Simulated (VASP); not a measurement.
# Run report: Al2O3, single-point calculation

- system: Al2O3 (P1, 10 atoms in the cell)
- method: Kohn-Sham DFT of a periodic cell, LDA, VASP PAW LDA potentials, recommended, no spin polarisation (VASP 6.6.1)

The structure derives from an entry of the Crystallography Open Database. It belongs to a series of runs on one base structure; here: grid = ENCUT=520 k=6x6x6 ISMEAR=0 SIGMA=0.05 PREC=Accurate EDIFF=1e-07 LREAL=False ADDGRID=False LASPH=True; atoms moved at random by about 0.1 A.

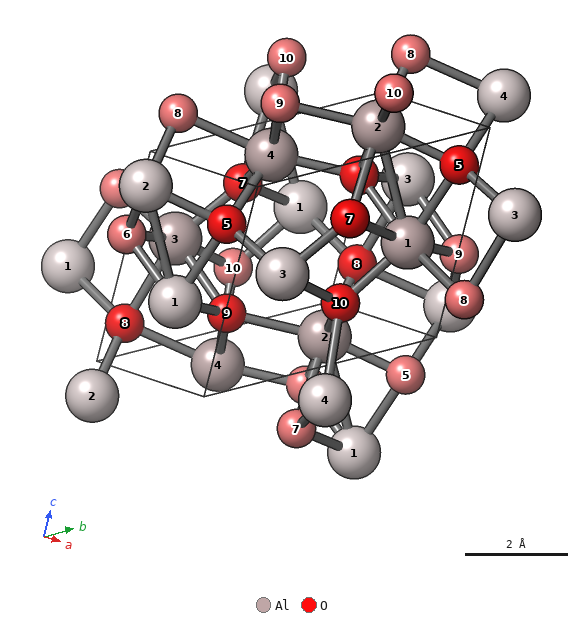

Fig. 1: The input geometry (ball-and-stick view of the cell of the calculation, set on other vectors, seen slightly off an axis; neighbours outside the cell are drawn fainter; atoms are numbered from 1 in the order of the input).

Key numbers:

- outcome: converged
- space group (tolerance 0.01 Å): P1 (1)
- electrons treated: 48
- free energy: −81.8933 eV
- Fermi energy: 6.496 eV
- gap on the k-point mesh: 5.62 eV
- pressure: 1.17 GPa
- largest force (length of the vector): 4.735 eV/Å
- hardware: 1 thread of Intel Xeon (Sapphire Rapids), 288 GiB of memory available, shared host
- wall time: 6.4 min
- peak memory: 0.35 GiB

Settings chosen away from the usual ones: grid = ENCUT=520 k=6x6x6 ISMEAR=0 SIGMA=0.05 PREC=Accurate EDIFF=1e-07 LREAL=False ADDGRID=False LASPH=True; atoms moved at random by about 0.1 A. The settings depart from the standard set-up of this series, which can bear on the numbers.

INCAR:
```
SYSTEM = Al2O3
PREC = Accurate
ENCUT = 520
EDIFF = 1E-7
ISMEAR = 0
SIGMA = 0.05
LREAL = .FALSE.
LASPH = .TRUE.
NELM = 100
ALGO = Normal
ISIF = 2
LWAVE = .FALSE.
LCHARG = .FALSE.
GGA = CA
NBANDS = 35
ADDGRID = .FALSE.
```

KPOINTS:
```
regular mesh
0
G
  6 6 6
  0 0 0
```

POSCAR:
```
Al2O3
1.0
    2.3802500000      1.3742379782      4.3318666667
   -2.3802500000      1.3742379782      4.3318666667
    0.0000000000     -2.7484759565      4.3318666667
Al O
4 6
Direct
    0.8509570000      0.8228870000      0.8617310000
    0.6817220000      0.6319010000      0.6541060000
    0.1464030000      0.1326120000      0.1555620000
    0.3642150000      0.3677450000      0.3250590000
    0.0351870000      0.7505890000      0.4441950000
    0.7459800000      0.4555880000      0.0458930000
    0.4256180000      0.0697280000      0.7641460000
    0.9449050000      0.2597530000      0.5552120000
    0.2512150000      0.5423300000      0.9572070000
    0.5580380000      0.9244940000      0.2414880000
```

Launched with:
```bash
cat potpaw_LDA.64/Al/POTCAR potpaw_LDA.64/O/POTCAR > POTCAR
mpirun -np 1 vasp_std > vasp.out
```

OSZICAR:
```
N       E                     dE             d eps       ncg     rms          rms(c)
DAV:   1     0.215792957234E+03    0.21579E+03   -0.25470E+04  7848   0.131E+03
DAV:   2    -0.782767174245E+02   -0.29407E+03   -0.28387E+03 10057   0.286E+02
DAV:   3    -0.906032418900E+02   -0.12327E+02   -0.12283E+02 10210   0.597E+01
DAV:   4    -0.906939368160E+02   -0.90695E-01   -0.90639E-01  9664   0.590E+00
DAV:   5    -0.906948078350E+02   -0.87102E-03   -0.87086E-03  9957   0.573E-01    0.179E+01
DAV:   6    -0.821153754121E+02    0.85794E+01   -0.29127E+01  9492   0.288E+01    0.657E+00
DAV:   7    -0.819903752377E+02    0.12500E+00   -0.93135E-01  9520   0.479E+00    0.323E+00
DAV:   8    -0.819018103272E+02    0.88565E-01   -0.91114E-02  9749   0.215E+00    0.849E-01
DAV:   9    -0.818932568581E+02    0.85535E-02   -0.15159E-02 10072   0.793E-01    0.281E-01
DAV:  10    -0.818932840774E+02   -0.27219E-04   -0.12097E-03  9226   0.208E-01    0.179E-01
DAV:  11    -0.818932735294E+02    0.10548E-04   -0.36949E-04  9672   0.134E-01    0.528E-02
DAV:  12    -0.818932691067E+02    0.44228E-05   -0.44234E-05  9764   0.539E-02    0.279E-02
DAV:  13    -0.818932694735E+02   -0.36687E-06   -0.17962E-05  9528   0.264E-02    0.923E-03
DAV:  14    -0.818932688655E+02    0.60800E-06   -0.31788E-06  9784   0.160E-02    0.167E-03
DAV:  15    -0.818932688800E+02   -0.14440E-07   -0.49241E-07  8520   0.489E-03
   1 F= -.81893269E+02 E0= -.81893269E+02  d E =-.825128E-16
```

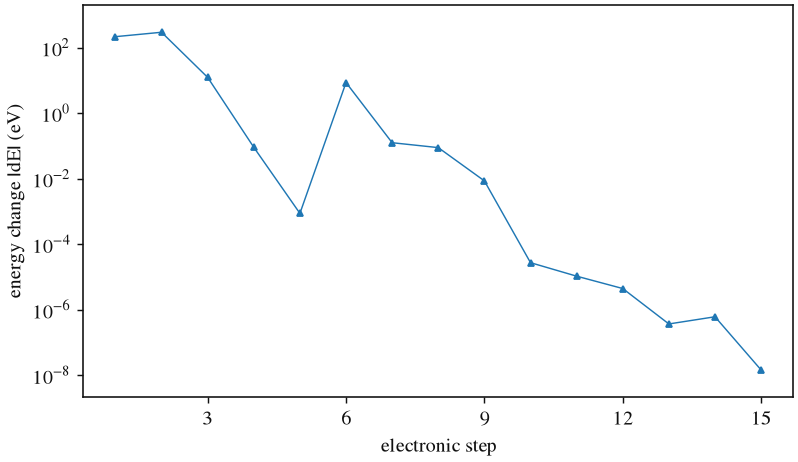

Fig. 2: Convergence of the self-consistent field: energy change |dE| against the electronic step. It takes 15 electronic steps. The density is held fixed in the first few steps, and dE rises again when its update begins.

Parts of OUTCAR:
```
SYSTEM = Al2O3
   PREC = Accurate
   ENCUT = 520
   EDIFF = 1E-7
   ISMEAR = 0
   LREAL = .FALSE.
   LASPH = .TRUE.
   NELM = 100
   ISIF = 2
   GGA = CA

 Found    112 irreducible k-points:

 Following reciprocal coordinates:
            Coordinates               Weight
  0.000000  0.000000  0.000000      1.000000
  0.166667  0.000000  0.000000      2.000000
  0.000000  0.166667  0.000000      2.000000
  0.000000  0.000000  0.166667      2.000000
  0.333333 -0.000000 -0.000000      2.000000
 -0.000000  0.333333 -0.000000      2.000000
   k-points           NKPTS =    112   k-points in BZ     NKDIM =    112   number of bands    NBANDS=     35
   number of dos      NEDOS =    301   number of ions     NIONS =     10
   total plane-waves  NPLWV =  64000
   dimension x,y,z NGX =    40 NGY =   40 NGZ =   40
   dimension x,y,z NGXF=    80 NGYF=   80 NGZF=   80
   ions per type =               4   6
   NGX,Y,Z   is equivalent  to a cutoff of  12.96, 12.96, 12.96 a.u.
   NGXF,Y,Z  is equivalent  to a cutoff of  25.92, 25.92, 25.92 a.u.
 SYSTEM =  Al2O3
   PREC   = accura    normal or accurate (medium, high low for compatibility)
   ISTART =      0    job   : 0-new  1-cont  2-samecut
   ICHARG =      2    charge: 1-file 2-atom 10-const
   ISPIN  =      1    spin polarized calculation?
   LNONCOLLINEAR =      F non collinear calculations
   LSORBIT =      F    spin-orbit coupling
   LASPH  =      T    aspherical Exc in radial PAW
   ENCUT  =  520.0 eV  38.22 Ry    6.18 a.u.   9.54  9.54  9.54*2*pi/ulx,y,z
   NELM   =    100;   NELMIN=  2; NELMDL= -5     # of ELM steps
   EDIFF  = 0.1E-06   stopping-criterion for ELM
   LREAL  =      F    real-space projection
   EDIFFG = 0.1E-05   stopping-criterion for IOM
   NSW    =      0    number of steps for IOM
   IBRION =     -1    ionic relax: 0-MD 1-quasi-New 2-CG
   NFREE  =      0    steps in history (QN), initial steepest desc. (CG)
   ISIF   =      2    stress and relaxation
   ISYM   =      2    0-nonsym 1-usesym 2-fastsym
   POTIM  = 0.5000    time-step for ionic-motion
   TEBEG  =    0.0;   TEEND  =   0.0 temperature during run
   PSTRESS=    0.0 pullay stress
   NELECT =      48.0000    total number of electrons
   NUPDOWN=      -1.0000    fix difference up-down
   EMIN   =  10.00;   EMAX   =-10.00  energy-range for DOS
   EFERMI =   0.00;   METHOD = LEGACY
   ISMEAR =     0;   SIGMA  =   0.05  broadening in eV -4-tet -1-fermi 0-gaus
   EFERMI_NEDOS =   21; number of points for ismear=-14 and -15
   IALGO  =     38    algorithm
   IMIX   =      4    mixing-type and parameters
     AMIX     =   0.40;   BMIX     =  1.00
     AMIX_MAG =   1.60;   BMIX_MAG =  1.00
  volume/ion in A,a.u.               =       8.50        57.37
  Fermi-wavevector in a.u.,A,eV,Ry     =   1.353064  2.556920 24.909299  1.830782
  Thomas-Fermi vector in A             =   2.480350
   LORBIT       =      0    0 simple, 1 ext, 2 COOP (PROOUT), +10 PAW based schemes
   GGA     = CA    functional components
   LHFCALC =     F    Hartree Fock is set to
   AEXX    =    0.0000 exact exchange contribution
   IVDW    =     0    specifies the selected vdW correction
   LEPSILON=     F    determine dielectric tensor
   LRPA    =     F    only Hartree local field effects (RPA)
 non-spin polarized calculation
 Gauss-broadening in eV      SIGMA  =   0.05
  energy-cutoff  :      520.00
  volume of cell :       85.02
 maximum number of plane-waves:      2308
 NGX is ok and might be reduce to    40
   NGX = 19   NGY = 19   NGZ = 19

 number of electron      48.0000005 magnetization

 Free energy of the ion-electron system (eV)
  ---------------------------------------------------
  ext. energy  EPLUGINS =         0.00000000
  ---------------------------------------------------
  free energy    TOTEN  =       -81.89326888 eV

  energy without entropy =      -81.89326888  energy(sigma->0) =      -81.89326888

 E-fermi :   6.4959     XC(G=0): -12.1449     alpha+bet :-16.8241

 val. band max:        6.2301780366   @ k =   0.0000   0.0000   0.0000
 cond. band min:      11.8546261389   @ k =   0.0000   0.0000   0.0000
 fundamental gap:      5.6244481023
 Fermi energy:         6.4958675959

 k-point     1 :       0.0000    0.0000    0.0000
  band No.  band energies     occupation
      1     -13.5608      2.00000
      2     -11.4285      2.00000
      3     -10.9602      2.00000
      4     -10.2498      2.00000
      5      -9.8247      2.00000
      6      -9.7051      2.00000
      7      -1.3493      2.00000
      8      -0.7154      2.00000
      9      -0.1265      2.00000
     10       0.3353      2.00000
     11       1.0629      2.00000
     12       1.4349      2.00000
     13       1.5686      2.00000
     14       2.2586      2.00000
     15       3.2282      2.00000
     16       4.0620      2.00000
     17       4.1471      2.00000
     18       4.5310      2.00000
     19       4.5855      2.00000
     20       4.8535      2.00000
     21       5.3432      2.00000
     22       5.9954      2.00000
     23       6.0531      2.00000
     24       6.2302      2.00000
     25      11.8546      0.00000
     26      14.5876      0.00000
     27      16.0521      0.00000
     28      16.4070      0.00000
     29      16.9807      0.00000
     30      17.2987      0.00000
     31      17.5877      0.00000
     32      17.8795      0.00000
     33      18.2389      0.00000
     34      19.3631      0.00000
     35      19.8051      0.00000

 k-point     2 :       0.1667    0.0000    0.0000
  band No.  band energies     occupation
      1     -13.4318      2.00000
      2     -11.5080      2.00000
      3     -10.9855      2.00000
      4     -10.3095      2.00000
      5      -9.8788      2.00000
      6      -9.7500      2.00000
      7      -1.1846      2.00000
      8      -0.8464      2.00000
      9       0.0526      2.00000
     10       0.4352      2.00000
     11       0.7923      2.00000
     12       1.4254      2.00000
     13       2.1264      2.00000
     14       2.7057      2.00000
     15       3.3801      2.00000
     16       3.8038      2.00000
     17       4.0480      2.00000
     18       4.3465      2.00000
     19       4.5467      2.00000
     20       4.7666      2.00000
     21       5.2424      2.00000
     22       5.6205      2.00000
     23       5.9632      2.00000
     24       6.1385      2.00000
     25      12.4480      0.00000
     26      15.0147      0.00000
     27      15.7873      0.00000
     28      16.2782      0.00000
     29      16.9517      0.00000
     30      17.0731      0.00000
     31      17.5723      0.00000
     32      17.8100      0.00000
     33      18.3806      0.00000
     34      19.1536      0.00000
     35      19.5648      0.00000

 k-point     3 :       0.0000    0.1667    0.0000
  band No.  band energies     occupation
      1     -13.4369      2.00000
      2     -11.4883      2.00000
      3     -11.0006      2.00000
      4     -10.3128      2.00000
      5      -9.8719      2.00000
      6      -9.7490      2.00000
      7      -1.2521      2.00000
      8      -0.8148      2.00000
      9      -0.0456      2.00000
     10       0.5296      2.00000
     11       0.8618      2.00000
     12       1.3190      2.00000
     13       2.2455      2.00000
     14       2.6669      2.00000
     15       3.4001      2.00000
     16       3.9127      2.00000
     17       4.1123      2.00000
     18       4.3056      2.00000
     19       4.4768      2.00000
     20       4.7098      2.00000
     21       5.2084      2.00000
     22       5.7243      2.00000
     23       5.9795      2.00000
     24       6.0072      2.00000
     25      12.4642      0.00000
     26      15.0362      0.00000
     27      15.6145      0.00000
     28      16.4114      0.00000
     29      16.7404      0.00000
     30      17.1948      0.00000
     31      17.6542      0.00000
     32      18.0536      0.00000
     33      18.3733      0.00000
     34      18.9764      0.00000
     35      19.6174      0.00000

 k-point     4 :       0.0000    0.0000    0.1667
  band No.  band energies     occupation
      1     -13.4302      2.00000
      2     -11.5702      2.00000
      3     -10.9101      2.00000
      4     -10.3067      2.00000
      5      -9.8919      2.00000
      6      -9.7424      2.00000
      7      -1.2640      2.00000
      8      -0.7272      2.00000
      9      -0.3442      2.00000
     10       0.6354      2.00000
     11       0.8676      2.00000
     12       1.3645      2.00000
     13       2.3533      2.00000
     14       2.6767      2.00000
     15       3.3935      2.00000
     16       3.7555      2.00000
     17       4.0852      2.00000
     18       4.2828      2.00000
     19       4.6469      2.00000
     20       4.8321      2.00000
     21       5.1306      2.00000
     22       5.6308      2.00000
     23       5.9119      2.00000
     24       6.1723      2.00000
     25      12.4584      0.00000
     26      15.0091      0.00000
     27      15.5442      0.00000
     28      16.3832      0.00000
     29      16.7131      0.00000
     30      17.0062      0.00000
     31      17.6215      0.00000
     32      18.1962      0.00000
     33      18.3902      0.00000
     34      18.7421      0.00000
     35      19.9100      0.00000

 k-point     5 :       0.3333   -0.0000   -0.0000
  band No.  band energies     occupation
      1     -13.0900      2.00000
      2     -11.7677      2.00000
      3     -11.0762      2.00000
      4     -10.3750      2.00000
      5      -9.9746      2.00000
      6      -9.8468      2.00000
      7      -1.0503      2.00000
      8      -0.6046      2.00000
      9      -0.0509      2.00000
     10       0.5225      2.00000
     11       1.3620      2.00000
     12       1.5904      2.00000
     13       2.6184      2.00000
     14       2.9387      2.00000
     15       3.1278      2.00000
     16       3.6206      2.00000
     17       3.9053      2.00000
     18       4.1837      2.00000
     19       4.5002      2.00000
     20       4.7082      2.00000
     21       4.9130      2.00000
     22       5.3109      2.00000
     23       5.8483      2.00000
     24       5.9263      2.00000
     25      13.6822      0.00000
     26      15.2333      0.00000
     27      15.5878      0.00000
     28      16.0575      0.00000
     29      16.4206      0.00000
     30      16.9272      0.00000
     31      17.6958      0.00000
     32      17.9299      0.00000
     33      18.4707      0.00000
     34      18.7056      0.00000
     35      19.0032      0.00000

 k-point     6 :      -0.0000    0.3333   -0.0000
  band No.  band energies     occupation
      1     -13.1167      2.00000
      2     -11.6915      2.00000
      3     -11.1309      2.00000
      4     -10.3815      2.00000
      5      -9.9512      2.00000
      6      -9.8463      2.00000
      7      -1.2698      2.00000
      8      -0.5668      2.00000
      9      -0.0445      2.00000
     10       0.6186      2.00000
     11       1.3690      2.00000
     12       1.6013      2.00000
     13       2.6763      2.00000
     14       3.0823      2.00000
     15       3.2412      2.00000
     16       3.6969      2.00000
     17       3.8045      2.00000
     18       4.1760      2.00000
     19       4.3787      2.00000
     20       4.6907      2.00000
     21       4.8682      2.00000
     22       5.3896      2.00000
     23       5.7836      2.00000
     24       5.8608      2.00000
     25      13.7044      0.00000
     26      15.1516      0.00000
     27      15.5457      0.00000
     28      16.0033      0.00000
     29      16.3537      0.00000
     30      17.0621      0.00000
     31      17.5471      0.00000
     32      18.2009      0.00000
     33      18.4801      0.00000
     34      18.5369      0.00000
     35      19.1512      0.00000

 [... further k-points ...]

------------------------ aborting loop because EDIFF is reached ----------------------------------------

  FORCE on cell =-STRESS in cart. coord.  units (eV):
  Direction    XX          YY          ZZ          XY          YZ          ZX
  --------------------------------------------------------------------------------------
  -------------------------------------------------------------------------------------
  Total       -1.2869617      1.5687059      1.5848099      1.2310951      0.6726847     -1.2185038
  in kB      -24.2529937     29.5625063     29.8659902     23.2001796     12.6768472    -22.9628942
  external PRESSURE =      11.7251676 kB  Pullay stress =       0.0000000 kB

 VOLUME and BASIS-vectors are now :
 -----------------------------------------------------------------------------
  energy-cutoff  :      520.00
  volume of cell :       85.02
      direct lattice vectors                 reciprocal lattice vectors
     2.380250000  1.374237978  4.331866667     0.210061968  0.121279334  0.076949121
    -2.380250000  1.374237978  4.331866667    -0.210061968  0.121279334  0.076949121
     0.000000000 -2.748475957  4.331866667     0.000000000 -0.242558668  0.076949121

 POSITION                                       TOTAL-FORCE (eV/Angst)
 -----------------------------------------------------------------------------------
      0.06681     -0.06819     10.98377        -1.197647      1.378961      2.861057
      0.11859      0.00744      8.52394        -2.762478     -0.099059     -3.844160
      0.03283     -0.04413      1.88253        -0.351885      0.013218      1.725023
     -0.00840      0.11247      4.57887         0.360152     -2.664264     -1.248397
     -1.70284     -0.14102      5.32807         0.374573      1.096528      1.834390
      0.69121      1.52510      5.40383         1.386908     -1.064447      0.180306
      0.84711     -1.41951      5.45595         1.234415      1.808913     -1.469027
      1.63083      0.12950      7.62352         1.736361     -0.587146     -1.572547
     -0.69293     -1.54034      7.58402        -0.397235      1.223602     -0.080886
     -0.87226      1.37363      7.46822        -0.383164     -1.106306      1.614240
 -----------------------------------------------------------------------------------
    total drift:                               -0.000114     -0.000146      0.000327

  FREE ENERGIE OF THE ION-ELECTRON SYSTEM (eV)
  ---------------------------------------------------
  free  energy   TOTEN  =       -81.8932688800 eV

  energy  without entropy=      -81.8932688800  energy(sigma->0) =      -81.89326888
```

CONTCAR:
```
Al2O3
   1.00000000000000
     2.3802500000000002    1.3742379782000000    4.3318666666999999
    -2.3802500000000002    1.3742379782000000    4.3318666666999999
     0.0000000000000000   -2.7484759565000001    4.3318666666999999
  Al              O
     4     6
Direct
     0.8509570000000011    0.8228870000000015    0.8617309999999989
     0.6817220000000006    0.6319009999999992    0.6541059999999987
     0.1464029999999994    0.1326120000000017    0.1555620000000033
     0.3642150000000015    0.3677449999999993    0.3250590000000031
     0.0351870000000005    0.7505889999999980    0.4441950000000006
     0.7459800000000030    0.4555879999999988    0.0458929999999995
     0.4256180000000001    0.0697279999999978    0.7641459999999967
     0.9449049999999986    0.2597530000000035    0.5552119999999974
     0.2512150000000020    0.5423299999999998    0.9572069999999968
     0.5580380000000034    0.9244940000000028    0.2414879999999968

  0.00000000E+00  0.00000000E+00  0.00000000E+00
  0.00000000E+00  0.00000000E+00  0.00000000E+00
  0.00000000E+00  0.00000000E+00  0.00000000E+00
  0.00000000E+00  0.00000000E+00  0.00000000E+00
  0.00000000E+00  0.00000000E+00  0.00000000E+00
  0.00000000E+00  0.00000000E+00  0.00000000E+00
  0.00000000E+00  0.00000000E+00  0.00000000E+00
  0.00000000E+00  0.00000000E+00  0.00000000E+00
  0.00000000E+00  0.00000000E+00  0.00000000E+00
  0.00000000E+00  0.00000000E+00  0.00000000E+00
```
